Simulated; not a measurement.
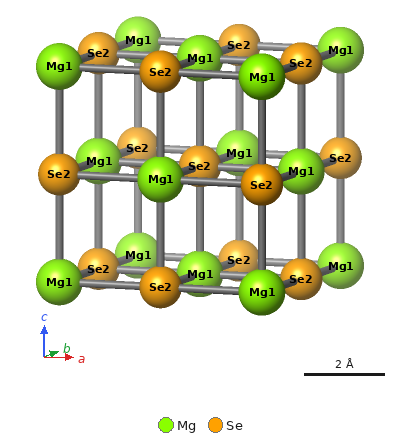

The structure as given in the input (ball-and-stick view of the cell 4 times as large as that of the calculation, set on its symmetry axes, seen slightly off an axis; atoms are numbered from 1 in the order of the input). Near neighbours in the crystal (not all of them lie inside the picture): Mg has 6 Se at 2.73 Å; Se has 6 Mg at 2.73 Å.

Single-point calculation, with input and output: MgSe

- system: MgSe (2 atoms in the cell)
- method: DFT r2SCAN, scalar-relativistic, plane waves, PAW, no spin polarisation

The structure derives from an entry of the Crystallography Open Database. Figures and captions count atoms from 1; the log counts them from 0 in places.

## Log
```
Engine: dft, aarch64-unknown-linux-gnu
Pseudopotentials: kind: paw
Pseudopotential: Mg, paw, valence charge 10, recommended cutoff 500 eV (meta_gga), Mg.paw
Pseudopotential: Se, paw, valence charge 16, recommended cutoff 500 eV (meta_gga), Se.paw
Functional definition: r2SCAN
  parameter k0 = 0.174
  parameter k1 = 0.065
  parameter a1 = 4.9479
  exchange = r2scan_x(k0 = k0, k1 = k1, a1 = a1)
  correlation = r2scan_c
Crystal: 2 atoms, lattice volume = 40.492 Å³
Basis set: ecut = 500 eV, 965 PW (Γ), exchange–correlation on 120×120×120 points (64 copies of the dense FFT grid, shifted against one another)
Bands: 17, of which v1, the nominal top of the filled ones, is band 13 counted from 1 (12 counted from 0)
Symmetry: 48 space group operations
Space group: Fm-3m (ITA 225), of the structure as read, at distance tolerance 3.4e-5 Å
k-points: 16 of 216
Non-local potential: Mg, projectors of the file, l = 0: 3, l = 1: 2, l = 2: 1
Non-local potential: Se, projectors of the file, l = 0: 2, l = 1: 2, l = 2: 3, l = 3: 1
PAW form: soft (Blöchl's): semilocal exchange-correlation on the pseudo side does not see the compensation charge
PAW frozen core: Mg, regenerated for the run's functional (the file was generated under x = pbe(κ = 0.804, μ = 0.2195149727645171), c = pbe(β = 0.06672455060314922))
PAW frozen core: Se, regenerated for the run's functional (the file was generated under x = pbe(κ = 0.804, μ = 0.2195149727645171), c = pbe(β = 0.06672455060314922))
PAW one-centre angular grid: Mg, 302 points (default); XC on 224 Gauss nodes
PAW one-centre angular grid: Se, 590 points (default); XC on 160 Gauss nodes
Initial density: superposition of atomic densities (neutral atoms: chi_scale 0, normalization atom), corrected by the library's trained network
Initial wavefunctions: pseudopotential atomic-orbital guess
Functional: x = r2scan, c = r2scan; τ floored in thin density (d = 2e-4 eV/Å³)
SCF iter   1: F=—  HF=-7407.410997 eV  |F-HF|=—  |Δ(HF+E_count)|=         —  Δρ=6.66e-3  dr2=1.30e-2  dr2_τ=7.67e-3  ethr=1.77e-3  ⟨swp⟩=5.4  Hψ=1349  notcnv=0
preconditioner: auto → none  [insulator: Δε(μ)=2.481 eV  Ē_g=12.154 eV  σ=0.100 eV  W_gap=1.00  n_scr=14 (ndim 8)  ℏωp=16.5 eV  f_vac=0.000  D(μ)=0.00/eV (n_scr^D=0)  ε∞_Penn≈2.8]
SCF iter   2: F=—  HF=-7407.450870 eV  |F-HF|=—  |Δ(HF+E_count)|=   3.99e-2  Δρ=2.40e-3  dr2=1.69e-3  dr2_τ=8.64e-5  ethr=5.01e-5  ⟨swp⟩=2.0  Hψ=672  notcnv=0
SCF iter   3: F=—  HF=-7407.451270 eV  |F-HF|=—  |Δ(HF+E_count)|=   3.99e-4  Δρ=6.35e-4  dr2=1.13e-4  dr2_τ=4.39e-6  ethr=6.51e-6  ⟨swp⟩=2.9  Hψ=481  notcnv=0
SCF iter   4: F=—  HF=-7407.451306 eV  |F-HF|=—  |Δ(HF+E_count)|=   3.62e-5  Δρ=1.34e-4  dr2=4.59e-6  dr2_τ=1.35e-7  ethr=4.34e-7  ⟨swp⟩=2.0  Hψ=326  notcnv=0
SCF iter   5: F=—  HF=-7407.451307 eV  |F-HF|=—  |Δ(HF+E_count)|=   5.15e-7  Δρ=2.33e-5  dr2=3.70e-7  dr2_τ=1.81e-8  ethr=1.76e-8  ⟨swp⟩=2.0  Hψ=327  notcnv=0
SCF iter   6: F=-7407.451307 eV  HF=-7407.451307 eV  |F-HF|=1.03e-8  |Δ(HF+E_count)|=   8.23e-8  Δρ=5.74e-6  dr2=9.51e-9  dr2_τ=5.30e-10  ethr=3.85e-10  ⟨swp⟩=5.2  Hψ=1155  notcnv=0
SCF 1 converged in 6 iterations: F = -7407.451307 eV  dr2 = 9.51e-9
  greatest PAW one-centre occupation: 1.000 electrons in one spin orbital (limit 2), on the Mg atom at site 0 (counted from 0), in its partial waves of l = 0
```

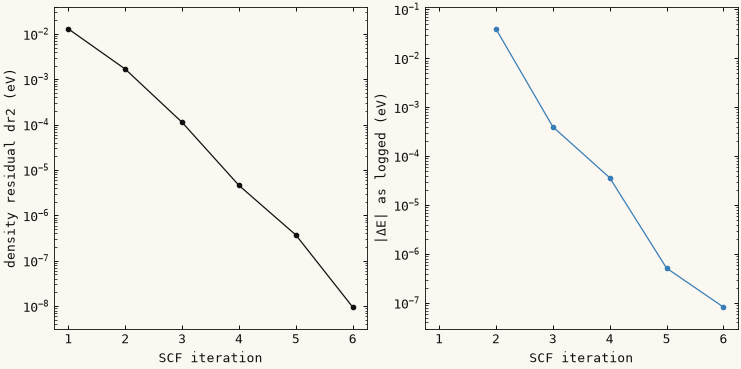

Convergence of the self-consistent field: density residual dr2 and size of the energy change against the SCF iteration. The residual falls at every step.

```
SCF converged after 6 iterations
Free energy (F): -7407.451307 eV
Harris-Foulkes:  -7407.451307 eV  (|F-HF|=1.03e-8)
Internal energy: -7407.451307 eV  (E = F + TS)
E sigma→0 (E₀):  -7407.451307 eV
Fermi energy:    8.762045 eV
--- Per-component energies (eV) ---
  E_band       = -727.616965
  E_kinetic    = 197.199119
  E_local      = -3826.201199  (includes V_loc(G=0)·N_el)
  E_nonlocal   = -500.888941
  E_hartree    = 1689.162734
  E_xc         = -127.380137
  E_vxc        = -147.545952  (∫ρ·V_xc dr)
  E_paw        = -2221.093817  (= ΣΔE_a)
  E_vpaw       = 163.809598  (= ΣTr[D̂ρ^β])
  E_aug_tail   = -0.000209  (compensation charges beyond the density's cutoff)
  E_vtau       = 7.687416  (kinetic-family band-sum trace: ∫τ·v_τ [+ j·A + Jᵃ·Aᵃ] dr)
  E_ewald      = -2616.457878
  E_core_change = -1.790978  (= ΣΔE_core)
  E_smearing   = -0.000000  (= −TS)
  E_closure    = 0.000000  (closes the sum)
  Σ components = -7407.451307   (vs F -7407.451307, Δ=0.00e0)
--- Forces (eV/Å), atoms counted from 1 ---
  atom   1  Mg    -0.00000000    -0.00000000    -0.00000000
  atom   2  Se     0.00000000    -0.00000000    -0.00000000
  max |Σ_I F_I| component: 1.81e-29 eV/Å
--- Stress (GPa, compression-positive) ---
        0.815642      -0.000000      -0.000000
       -0.000000       0.815642       0.000000
        0.000000       0.000000       0.815642
  P = ⅓ Tr σ = 0.8156 GPa (8.156 kbar)
--- Band table (eV; the first three rows and the last of 16) ---
  k-point 0: bands = ["-70.7053", "-39.3420", "-39.3420", "-39.3345", "-39.3345", "-39.3345", "-35.8034", "-35.8034", "-35.8034", "-5.8749", "7.5141", "7.5141", "7.5141", "11.0361", "15.5389", "15.5390", "15.5390"]
  k-point 1: bands = ["-70.7052", "-39.3421", "-39.3421", "-39.3345", "-39.3344", "-39.3344", "-35.8043", "-35.8034", "-35.8034", "-5.6335", "5.7574", "7.3382", "7.3382", "12.2374", "15.3420", "15.7485", "15.7485"]
  k-point 2: bands = ["-70.7052", "-39.3422", "-39.3422", "-39.3344", "-39.3342", "-39.3342", "-35.8061", "-35.8034", "-35.8034", "-5.0621", "3.5081", "7.0342", "7.0342", "12.2590", "14.7096", "14.7096", "17.1003"]
  k-point 15: bands = ["-70.7051", "-39.3421", "-39.3419", "-39.3345", "-39.3340", "-39.3337", "-35.8061", "-35.8052", "-35.8046", "-4.3480", "3.6384", "4.8080", "5.1504", "11.7547", "13.9245", "16.5190", "17.8179"]
```

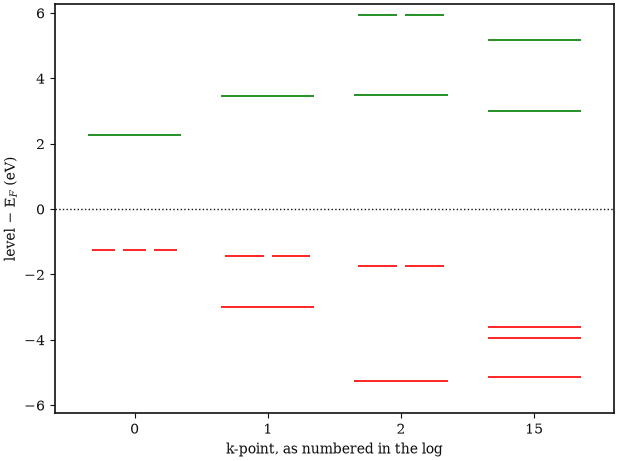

Kohn–Sham levels near the Fermi level (dotted) at the few k-points that the log prints; levels within 0.02 eV of each other stand side by side. Among these points the highest filled and lowest empty levels are 3.52 eV apart; the gap on the full mesh, 2.50 eV, has an edge at a point that isn't printed.

The run was set up as follows.

## Input
```yaml
crystal:
  lattice:
    - [0.0, 2.7255, 2.7255]
    - [2.7255, 0.0, 2.7255]
    - [2.7255, 2.7255, 0.0]
  atoms:
    - { symbol: Mg, position: [0.0, 0.0, 0.0] }
    - { symbol: Se, position: [0.5, 0.5, 0.5] }
basis:
  ecutwfc: 500
kpoints:
  mp_grid: { grid: [6, 6, 6] }
hamiltonian:
  xc: r2scan
scf:
  occupations: { method: gaussian, width: 0.1 }
output:
  forces: true
  stress: true
  eigenvalues: true
```

Run as:
```bash
dft run input.yaml --threads 1 --pin off --max-ram 2560MiB --backend cpu --events-out ev --progress --plain --runs-dir out
```

## Results in brief

- outcome: converged
- space group (tolerance 0.01 Å): Fm-3m (225)
- electrons treated: 26
- free energy: −7407.4513 eV
- Fermi energy: 8.762 eV
- gap on the k-point mesh: 2.50 eV
- pressure: 0.82 GPa
- largest force (length of the vector): under 0.001 eV/Å
- hardware: 1 thread of an Arm (aarch64) CPU, shared host
- wall time: 2 s
- peak memory: 0.39 GiB
